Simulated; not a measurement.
## Run report: C2H4FSi (charge +1), single-point calculation

C2H4FSi, charge +1, computed with RKS PBE-D4/def2-TZVPP.

The geometry comes from this level: PBE0-D4/def2-TZVP.

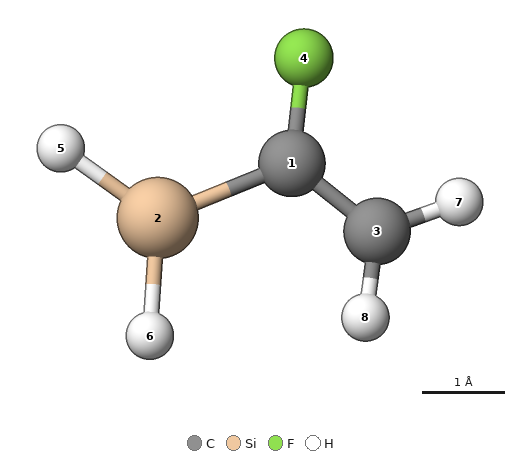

*The input geometry (ball-and-stick view, seen on its broad side; atoms are numbered from 1 in the order of the input).*

Bond lengths as drawn: C–C 1.34 Å, C–F 1.32 Å, C–H 1.08 to 1.09 Å, C–Si 1.81 Å and H–Si 1.47 Å.

**The input**
```yaml
crystal:
  periodic: [false, false, false]
  atoms:
    - {symbol: C, position_ang: [-0.263563, -0.394352, -0.319345]}
    - {symbol: Si, position_ang: [-0.235386, 1.410007, -0.255069]}
    - {symbol: C, position_ang: [0.484438, -1.086686, 0.555935]}
    - {symbol: F, position_ang: [-1.016309, -0.997650, -1.222233]}
    - {symbol: H, position_ang: [-1.029211, 2.232414, -1.182053]}
    - {symbol: H, position_ang: [0.622075, 2.020815, 0.772063]}
    - {symbol: H, position_ang: [0.496594, -2.173527, 0.551958]}
    - {symbol: H, position_ang: [1.095142, -0.571484, 1.288658]}
basis:
  gaussian: {orbitals: def2-TZVPP}
total_charge: 1
hamiltonian: {xc: pbe, dispersion: d4}
```

Machine: 2 threads of Arm Neoverse V1, 23 GiB of memory available, shared host.

Launched with:
```bash
dft run in.yaml --threads 2 --pin off --events-out ev --progress --plain --max-ram 4352MiB
```

**What the program printed**
```
Functional definition: PBE
  name "PBE"
  cite "Perdew, Burke & Ernzerhof, Phys. Rev. Lett. 77, 3865 (1996) doi:10.1103/PhysRevLett.77.3865"
  parent pbe
  parameter kappa = 0.804
  parameter beta = 0.06672455060314922
  exchange = pbe_x(kappa = kappa, mu = beta*pi^2/3)
  correlation = pbe_c(beta = beta)
1040 factors; their error is unknown
mean field evaluation 1: about -12702.2420 eV, gradient 8.1e1 eV
mean field evaluation 2: about -12552.8085 eV, gradient 2.4e2 eV
mean field evaluation 4: about -12713.4773 eV, gradient 4.1e1 eV
mean field evaluation 8: about -12716.6321 eV, gradient 4.8e-1 eV
mean field evaluation 16: about -12716.5957 eV, gradient 1.3e-4 eV
mean field -12716.59573623 eV, -467.3262736884 hartree, gradient 4.0e-5 eV, S^2 0.000000; 0 other end points of the search recorded, 0 dependent functions left out
reference -12716.59577510 eV, -467.3262751168 hartree; 19, 19 occupied and 172, 172 virtual orbitals, 1040 factors
Total energy: -12716.72329058 eV, -467.3309612240 hartree
```

**Key numbers**

| quantity | value |
| --- | --- |
| outcome | converged |
| total energy | −12716.7233 eV |
| mean-field energy | −12716.5958 eV |
| dispersion energy | −0.1275 eV |
| SCF solution under orbital rotations | stable |
| wall time | 1.9 s (CPU time 3.5 s) |
| peak memory | 0.19 GiB |
